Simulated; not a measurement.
# BCl₂+ (quintet): one geometry, many settings

What do other methods and options give for BCl₂+ (quintet) at this geometry, and how long do they take?

Method: the settings change from run to run; program: unnamed code, Gaussian basis.

20 further runs of the same task are left out: 9 that didn't finish, 11 set aside as unsound or not needed. Runs told in other sessions of the task aren't counted.

### 1 The geometry

The geometry is a PBE0/def2-TZVP stationary point (not a proven minimum) of the parent state, kept for this charge and spin.

3 atoms, charge 1, spin multiplicity 5.

Atoms are counted from 1 here; the program's logs count them from 0.

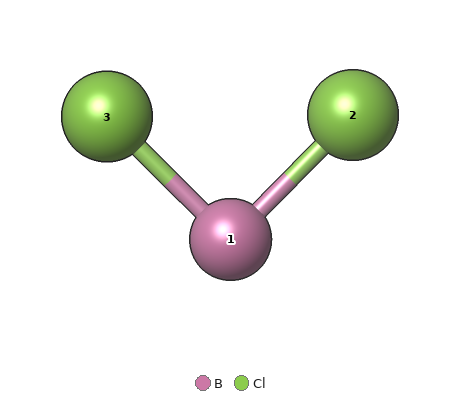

The structure; boron pink, chlorine green; atoms are numbered from 1 in the order of the file.

### 2 BCCD/cc-pVDZ

File in.yaml:

```yaml
crystal:
  periodic: [false, false, false]
  atoms:
    - {symbol: B, position_ang: [0.000000, -1.130054, 0.000000]}
    - {symbol: Cl, position_ang: [0.000000, 0.172299, -1.295539]}
    - {symbol: Cl, position_ang: [0.000000, 0.172299, 1.295539]}
basis:
  gaussian: {orbitals: cc-pVDZ}
total_charge: 1
magnetization: {spin_polarized: false, initial_magnetization: 4}
hamiltonian: {xc: {name: PBE}}
correlation: {method: bccd, electrons: outside_noble_gas}
accuracy: high
```

Launch:

```bash
> dft run in.yaml --threads 1 --pin off --events-out ev --progress --plain --max-ram 2393MiB
```

The program printed:

```text
Functional definition: PBE
  name "PBE"
  cite "Perdew, Burke & Ernzerhof, Phys. Rev. Lett. 77, 3865 (1996) doi:10.1103/PhysRevLett.77.3865"
  parent pbe
  parameter kappa = 0.804
  parameter beta = 0.06672455060314922
  exchange = pbe_x(kappa = kappa, mu = beta*pi^2/3)
  correlation = pbe_c(beta = beta)
1086 factors; integrals over basis functions are off by at most 3.1e-9 eV
mean field evaluation 1: about -25691.5408 eV, gradient 2.3e1 eV
mean field evaluation 2: about -25691.5390 eV, gradient 2.3e1 eV
mean field evaluation 4: about -25693.7366 eV, gradient 2.6e0 eV
mean field evaluation 8: about -25693.7586 eV, gradient 3.8e-2 eV
mean field evaluation 16: about -25693.7586 eV, gradient 4.1e-7 eV
mean field evaluation 32: about -25688.6054 eV, gradient 1.8e1 eV
mean field -25693.75861319 eV, -944.2282131797 hartree, gradient 1.6e-8 eV, S^2 6.000000; 1 other end points of the search recorded, 0 dependent functions left out
mean field evaluation 64: about -25662.9236 eV, gradient 1.8e0 eV
mean field evaluation 96: about -25663.5370 eV, gradient 4.0e0 eV
mean field evaluation 128: about -25663.8103 eV, gradient 1.2e0 eV
mean field evaluation 160: about -25663.2850 eV, gradient 6.8e-1 eV
mean field evaluation 192: about -25663.8071 eV, gradient 3.4e-1 eV
mean field evaluation 224: about -25663.7551 eV, gradient 5.5e-1 eV
11 core orbitals not correlated: weight in the atoms' cores, before any rotation towards them, 1.000 or more for the frozen orbitals, at most 0.000 for the correlated occupied ones
reference -25661.75272490 eV, -943.0520184792 hartree; 10, 6 occupied and 29, 33 virtual orbitals, 1086 factors
second order -9.60190653 eV of doubles, -0.50946743 eV of singles
cycle   1  -9.71706713 eV  change    -1.5e0 eV  update   8.0e-2
cycle   2  -10.24334833 eV  change   -5.3e-1 eV  update   3.2e-2
cycle   3  -10.28556449 eV  change   -4.2e-2 eV  update   1.3e-2
cycle   4  -10.29198618 eV  change   -6.4e-3 eV  update   5.5e-3
cycle   5  -10.29006881 eV  change    1.9e-3 eV  update   2.1e-3
cycle   6  -10.29145623 eV  change   -1.4e-3 eV  update   9.9e-4
cycle   7  -10.29171486 eV  change   -2.6e-4 eV  update   5.3e-4
cycle   8  -10.29139656 eV  change    3.2e-4 eV  update   3.4e-4
cycle   9  -10.29179933 eV  change   -4.0e-4 eV  update   2.0e-4
cycle  10  -10.29155438 eV  change    2.4e-4 eV  update   7.8e-5
cycle  11  -10.29154208 eV  change    1.2e-5 eV  update   3.0e-5
cycle  12  -10.29158005 eV  change   -3.8e-5 eV  update   1.2e-5
cycle  13  -10.29157999 eV  change    6.3e-8 eV  update   5.0e-6
cycle  14  -10.29157449 eV  change    5.5e-6 eV  update   2.4e-6
cycle  15  -10.29157702 eV  change   -2.5e-6 eV  update   1.1e-6
cycle  16  -10.29157754 eV  change   -5.3e-7 eV  update   4.6e-7
cycle  17  -10.29157702 eV  change    5.3e-7 eV  update   1.8e-7
cycle  18  -10.29157690 eV  change    1.2e-7 eV  update   7.7e-8
cycle  19  -10.29157694 eV  change   -4.3e-8 eV  update   3.6e-8
cycle  20  -10.29157692 eV  change    1.5e-8 eV  update   2.4e-8
cycle  21  -10.29157678 eV  change    1.5e-7 eV  update   9.3e-8
cycle  22  -10.29157682 eV  change   -4.7e-8 eV  update   4.8e-8
cycle  23  -10.29157686 eV  change   -3.6e-8 eV  update   1.9e-8
cycle  24  -10.29157687 eV  change   -1.4e-8 eV  update   9.9e-9
cycle  25  -10.29157687 eV  change    2.9e-9 eV  update   5.6e-9
cycle  26  -10.29157687 eV  change   -1.4e-9 eV  update   3.6e-9
cycle  27  -10.29157687 eV  change   -1.5e-9 eV  update   2.2e-9
cycle  28  -10.29157687 eV  change  -3.5e-10 eV  update   1.1e-9
cycle  29  -10.29157687 eV  change   6.8e-10 eV  update  5.2e-10
WARN: these amplitudes may be one of several solutions (largest doubles amplitude 0.22, level shift 6.41 eV)
Total energy: -25672.04430177 eV, -943.4302269534 hartree
```

Run time: 12 s. Hardware: 1 thread of Arm Neoverse V2, shared host.

From the report: correlation -10.2916 eV; largest double amplitude 0.22. The report flags that the cluster equations may have other roots.

### 3 MP2 on UHF/cc-pVDZ

in.yaml: that of step 2 with these lines changed.

```diff
@@ -9,5 +9,5 @@
 total_charge: 1
-magnetization: {spin_polarized: false, initial_magnetization: 4}
-hamiltonian: {xc: {name: PBE}}
-correlation: {method: bccd, electrons: outside_noble_gas}
-accuracy: high
+magnetization: {spin_polarized: true, initial_magnetization: 4}
+correlation: {method: mp2, electrons: all}
+scf: {lower_state_search: full}
+output: {forces: true}
```

The command is unchanged.

The program printed:

```text
Functional definition: HF
  name "HF"
  cite "Fock, Z. Phys. 61, 126 (1930) doi:10.1007/BF01340294"
  parent pbe
  exchange = exact_x
  correlation = 0
523 factors; integrals over basis functions are off by at most 1.1e-3 eV
mean field evaluation 1: about -25660.8920 eV, gradient 9.8e0 eV
mean field evaluation 2: about -25661.0530 eV, gradient 9.8e0 eV
mean field evaluation 4: about -25662.5759 eV, gradient 1.9e0 eV
mean field evaluation 8: about -25662.6446 eV, gradient 2.9e-1 eV
mean field evaluation 16: about -25662.6466 eV, gradient 9.1e-3 eV
mean field evaluation 32: about -25662.9228 eV, gradient 1.8e0 eV
mean field evaluation 64: about -25662.6467 eV, gradient 4.7e-4 eV
mean field evaluation 96: about -25663.2066 eV, gradient 1.3e-6 eV
mean field evaluation 128: about -25663.8094 eV, gradient 9.7e-1 eV
mean field evaluation 160: about -25663.3372 eV, gradient 5.9e0 eV
mean field evaluation 192: about -25663.8256 eV, gradient 1.5e-1 eV
mean field evaluation 224: about -25663.2066 eV, gradient 1.4e-6 eV
mean field evaluation 256: about -25658.9962 eV, gradient 5.4e-1 eV
mean field evaluation 288: about -25663.7510 eV, gradient 2.4e-1 eV
mean field evaluation 320: about -25660.0176 eV, gradient 6.6e-3 eV
mean field evaluation 352: about -25658.5662 eV, gradient 2.0e-2 eV
mean field evaluation 384: about -25663.7591 eV, gradient 5.0e-2 eV
mean field evaluation 416: about -25658.9592 eV, gradient 2.5e-5 eV
mean field -25663.82599726 eV, -943.1282098333 hartree, gradient 1.8e-6 eV, S^2 6.016995; 27 other end points of the search recorded, 0 dependent functions left out
reference -25663.82599726 eV, -943.1282098333 hartree; 21, 17 occupied and 29, 33 virtual orbitals, 523 factors
second order -7.65063836 eV of doubles, -0.00000000 eV of singles
the calculation of the forces begins
WARN: the results are in doubt because the forces break the atoms' symmetry
Total energy: -25671.47663562 eV, -943.4093656072 hartree
Atom 0 at     0.000000    -1.130054     0.000000 Å, force    -0.000000    -1.951508    -0.893425 eV/Å
Atom 1 at     0.000000     0.172299    -1.295539 Å, force    -0.000000     0.526692    -1.429325 eV/Å
Atom 2 at     0.000000     0.172299     1.295539 Å, force     0.000000     1.424816     2.322749 eV/Å
Dipole moment:    -0.000000     0.184151     0.144825 e Å
In doubt: the forces break the atoms' symmetry
```

It took 6 s on 1 thread of Arm Neoverse V2, shared host.

From the report: ⟨S²⟩ of the determinant 6.017 (pure quintet: 6.00). Mind the lines of doubt at the end of the log.

### 4 NEVPT2(4,6)/cc-pVDZ

File in.yaml:

```yaml
crystal:
  periodic: [false, false, false]
  atoms:
    - {symbol: B, position_ang: [0.000000, -1.130054, 0.000000]}
    - {symbol: Cl, position_ang: [0.000000, 0.172299, -1.295539]}
    - {symbol: Cl, position_ang: [0.000000, 0.172299, 1.295539]}
basis:
  gaussian: {orbitals: cc-pVDZ, point_charges: [{charge: 1.00, position_ang: [4.181, 0.739, 0.894]}]}
total_charge: 1
magnetization: {spin_polarized: false, initial_magnetization: 4}
correlation: {method: sc_nevpt2, electrons: outside_noble_gas, active_space: {window: {electrons: 4, orbitals: 6}}}
```

Launched as before.

The program printed:

```text
Functional definition: HF
  name "HF"
  cite "Fock, Z. Phys. 61, 126 (1930) doi:10.1007/BF01340294"
  parent pbe
  exchange = exact_x
  correlation = 0
523 factors; integrals over basis functions are off by at most 1.1e-3 eV
mean field evaluation 1: about -25657.7408 eV, gradient 9.8e0 eV
mean field evaluation 2: about -25657.8908 eV, gradient 9.9e0 eV
mean field evaluation 4: about -25659.0871 eV, gradient 5.9e0 eV
mean field evaluation 8: about -25659.1279 eV, gradient 2.2e0 eV
mean field evaluation 16: about -25660.4637 eV, gradient 6.3e-3 eV
mean field evaluation 32: about -25660.4611 eV, gradient 1.2e-1 eV
mean field evaluation 64: about -25660.3757 eV, gradient 4.5e-2 eV
mean field evaluation 96: about -25660.4573 eV, gradient 2.8e-1 eV
mean field evaluation 128: about -25659.6655 eV, gradient 1.2e0 eV
mean field evaluation 160: about -25659.1569 eV, gradient 6.1e-3 eV
mean field -25660.46369172 eV, -943.0046473839 hartree, gradient 1.9e-6 eV, S^2 6.000000; 12 other end points of the search recorded, 0 dependent functions left out
reference -25660.46369172 eV, -943.0046473839 hartree; 21, 17 occupied and 29, 33 virtual orbitals, 523 factors
state -25660.53986711 eV, -943.0074467778 hartree
state -25660.53986711 eV, -943.0074467778 hartree; corrected -25667.99564706 eV, -943.2814416370 hartree
state -25660.45202975 eV, -943.0042188141 hartree
state -25660.45202975 eV, -943.0042188141 hartree; corrected -25667.89641735 eV, -943.2777950125 hartree
state -25660.53986711 eV, -943.0074467778 hartree; corrected -25667.99564706 eV, -943.2814416370 hartree
Total energy: -25667.99564706 eV, -943.2814416370 hartree
```

Run time: 6 s. Hardware: 1 thread of Arm Neoverse V2, shared host.

From the report: 15 determinants; active occupations 1.00, 1.00, 1.00, 1.00, 0.00, 0.00.

### 5 HF (ROHF)/def2-SVP

File in.yaml:

```yaml
crystal:
  periodic: [false, false, false]
  atoms:
    - {symbol: B, position_ang: [0.000000, -1.130054, 0.000000]}
    - {symbol: Cl, position_ang: [0.000000, 0.172299, -1.295539]}
    - {symbol: Cl, position_ang: [0.000000, 0.172299, 1.295539]}
basis:
  gaussian: {orbitals: def2-SVP}
total_charge: 1
magnetization: {spin_polarized: false, initial_magnetization: 4}
hamiltonian: {xc: hf}
scf: {lower_state_search: off}
output: {orbitals: {seedname: orbitals}}
```

The command is unchanged.

The program printed:

```text
Functional definition: HF
  name "HF"
  cite "Fock, Z. Phys. 61, 126 (1930) doi:10.1007/BF01340294"
  parent pbe
  exchange = exact_x
  correlation = 0
these checks for a lower state are left out or cut short: stability, starts, cluster_reference, orbital_swaps, neighbouring_geometries, increment
468 factors; integrals over basis functions are off by at most 8.9e-4 eV
mean field evaluation 1: about -25652.2204 eV, gradient 9.7e0 eV
mean field evaluation 2: about -25652.3382 eV, gradient 9.8e0 eV
mean field evaluation 4: about -25653.5520 eV, gradient 1.5e0 eV
mean field evaluation 8: about -25653.5710 eV, gradient 1.0e-1 eV
mean field evaluation 16: about -25653.5711 eV, gradient 5.3e-4 eV
mean field evaluation 32: about -25654.8457 eV, gradient 1.2e-5 eV
mean field -25654.84573612 eV, -942.7981913236 hartree, gradient 1.8e-6 eV, S^2 6.000000; 0 other end points of the search recorded, 0 dependent functions left out
reference -25654.84573612 eV, -942.7981913236 hartree; 21, 17 occupied and 29, 33 virtual orbitals, 468 factors
Total energy: -25654.84573612 eV, -942.7981913236 hartree
Checks for a lower state left out: stability, starts, cluster_reference, orbital_swaps, neighbouring_geometries, increment
```

It took 0.33 s on 1 thread of Arm Neoverse V2, shared host.

### 6 CASSCF(8,6)/cc-pVDZ

File in.yaml:

```yaml
crystal:
  periodic: [false, false, false]
  atoms:
    - {symbol: B, position_ang: [0.000000, -1.130054, 0.000000]}
    - {symbol: Cl, position_ang: [0.000000, 0.172299, -1.295539]}
    - {symbol: Cl, position_ang: [0.000000, 0.172299, 1.295539]}
basis:
  gaussian: {orbitals: cc-pVDZ}
total_charge: 1
magnetization: {spin_polarized: false, initial_magnetization: 4}
hamiltonian: {pseudopotentials: {relativity: none}}
correlation: {active_space: {window: {electrons: 8, orbitals: 6}}}
scf: {lower_state_search: light}
```

Launched as before.

The program printed:

```text
Functional definition: HF
  name "HF"
  cite "Fock, Z. Phys. 61, 126 (1930) doi:10.1007/BF01340294"
  parent pbe
  exchange = exact_x
  correlation = 0
523 factors; integrals over basis functions are off by at most 1.1e-3 eV
mean field evaluation 1: about -25660.8797 eV, gradient 9.2e0 eV
mean field evaluation 2: about -25661.0274 eV, gradient 9.3e0 eV
mean field evaluation 4: about -25662.2454 eV, gradient 1.5e0 eV
mean field evaluation 8: about -25662.2649 eV, gradient 2.8e-2 eV
mean field evaluation 16: about -25662.2649 eV, gradient 4.3e-4 eV
mean field evaluation 32: about -25660.8797 eV, gradient 9.2e0 eV
mean field evaluation 64: about -25662.9402 eV, gradient 2.3e-1 eV
mean field evaluation 96: about -25663.1943 eV, gradient 4.5e0 eV
mean field evaluation 128: about -25663.4918 eV, gradient 3.6e-2 eV
mean field evaluation 160: about -25663.4760 eV, gradient 3.1e0 eV
mean field evaluation 192: about -25663.4684 eV, gradient 1.1e0 eV
mean field evaluation 224: about -25663.5515 eV, gradient 2.7e-1 eV
mean field evaluation 256: about -25662.0607 eV, gradient 1.5e0 eV
mean field -25663.55763529 eV, -943.1183477127 hartree, gradient 9.4e-6 eV, S^2 6.000000; 19 other end points of the search recorded, 0 dependent functions left out
reference -25663.55763529 eV, -943.1183477127 hartree; 21, 17 occupied and 29, 33 virtual orbitals, 523 factors
state -25663.83122299 eV, -943.1284018752 hartree
Total energy: -25663.83122299 eV, -943.1284018752 hartree
```

Wall time 8.5 s (1 thread of Arm Neoverse V2, shared host).

From the report: 15 determinants; active occupations 1.80, 1.80, 1.20, 1.20, 1.00, 1.00.

### 7 MP2 on UHF/def2-SVP

File in.yaml:

```yaml
crystal:
  periodic: [false, false, false]
  atoms:
    - {symbol: B, position_ang: [0.000000, -1.130054, 0.000000]}
    - {symbol: Cl, position_ang: [0.000000, 0.172299, -1.295539]}
    - {symbol: Cl, position_ang: [0.000000, 0.172299, 1.295539]}
basis:
  gaussian: {orbitals: def2-SVP}
total_charge: 1
magnetization: {spin_polarized: true, initial_magnetization: 4}
correlation: {method: mp2, electrons: all}
output: {forces: true}
```

Same command.

The program printed:

```text
Functional definition: HF
  name "HF"
  cite "Fock, Z. Phys. 61, 126 (1930) doi:10.1007/BF01340294"
  parent pbe
  exchange = exact_x
  correlation = 0
468 factors; integrals over basis functions are off by at most 8.9e-4 eV
mean field evaluation 1: about -25652.1837 eV, gradient 1.0e1 eV
mean field evaluation 2: about -25652.3150 eV, gradient 1.0e1 eV
mean field evaluation 4: about -25653.8360 eV, gradient 2.0e0 eV
mean field evaluation 8: about -25653.9089 eV, gradient 3.0e-1 eV
mean field evaluation 16: about -25653.9110 eV, gradient 4.3e-3 eV
mean field evaluation 32: about -25655.1074 eV, gradient 4.3e-5 eV
mean field evaluation 64: about -25654.4912 eV, gradient 2.9e-6 eV
mean field evaluation 96: about -25655.0345 eV, gradient 5.5e-1 eV
mean field evaluation 128: about -25654.5054 eV, gradient 4.7e-1 eV
mean field evaluation 160: about -25654.2093 eV, gradient 1.9e0 eV
mean field evaluation 192: about -25655.0954 eV, gradient 9.8e-1 eV
mean field evaluation 224: about -25654.6269 eV, gradient 3.9e-3 eV
mean field -25655.10735754 eV, -942.8078057332 hartree, gradient 2.6e-6 eV, S^2 6.015929; 19 other end points of the search recorded, 0 dependent functions left out
reference -25655.10735754 eV, -942.8078057332 hartree; 21, 17 occupied and 29, 33 virtual orbitals, 468 factors
second order -7.83795499 eV of doubles, -0.00000000 eV of singles
the calculation of the forces begins
WARN: the results are in doubt because the forces break the atoms' symmetry
Total energy: -25662.94531253 eV, -943.0958452665 hartree
Atom 0 at     0.000000    -1.130054     0.000000 Å, force     0.000000    -1.818821    -0.917483 eV/Å
Atom 1 at     0.000000     0.172299    -1.295539 Å, force    -0.000000     0.448256    -1.366837 eV/Å
Atom 2 at     0.000000     0.172299     1.295539 Å, force     0.000000     1.370564     2.284321 eV/Å
Dipole moment:     0.000000     0.196332     0.143896 e Å
In doubt: the forces break the atoms' symmetry
```

It took 3.6 s on 1 thread of Arm Neoverse V2, shared host.

From the report: ⟨S²⟩ of the determinant 6.016 (pure quintet: 6.00). The program marks this result as in doubt; its last lines say why.

(Continued in part 2 of 2.)
